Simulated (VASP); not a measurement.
# Density of states of Mo₂N by LDA and LDA with spin–orbit coupling

Mo₂N, tetragonal, space group I4₁/amd (No. 141), with a = 4.200 Å and c = 8.000 Å. The same cell was run in VASP with LDA and LDA with spin–orbit coupling. Each set counts from its own Fermi level. Curves are smoothed (Gaussian, σ = 0.1 eV). Projections count the spheres around the atoms, so they don't add up to the total.

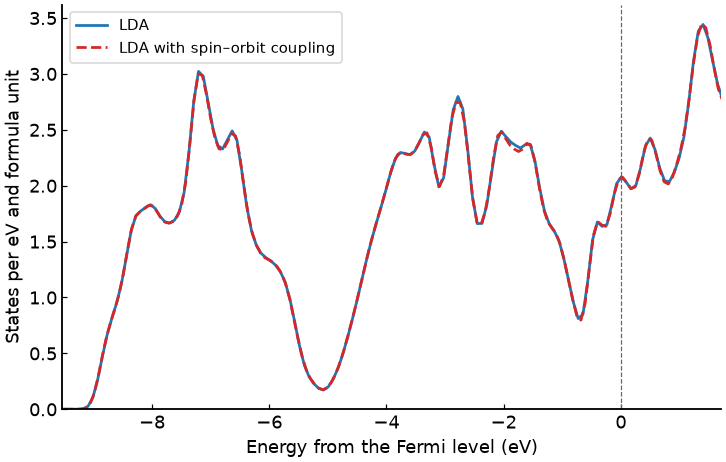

Means are taken over the group of filled bands that holds most of a shell.

| level | states at the Fermi level (per eV and formula unit) | mean energy of filled Mo d (eV) |
| --- | --- | --- |
| LDA | 2.2 | −3.44 |
| LDA with spin–orbit coupling | 2.2 | −3.43 |

The mean energies in the table differ by less than 0.1 eV. A mean energy doesn't show how spin–orbit coupling splits a shell; the curves do.

Unless a measurement is named, the values are calculated.

Wall times of the underlying runs (VASP, SCF and DOS, Mo2N, 6 atoms, k-mesh 9×9×9, cutoff 520 eV), all on 4 MPI ranks of Intel Xeon Platinum 8175M at 2.50GHz (Skylake/Cascade Lake), shared host:

| level | wall time |
| --- | --- |
| LDA | 80 s |
| LDA, spin-orbit | 6.6 min |
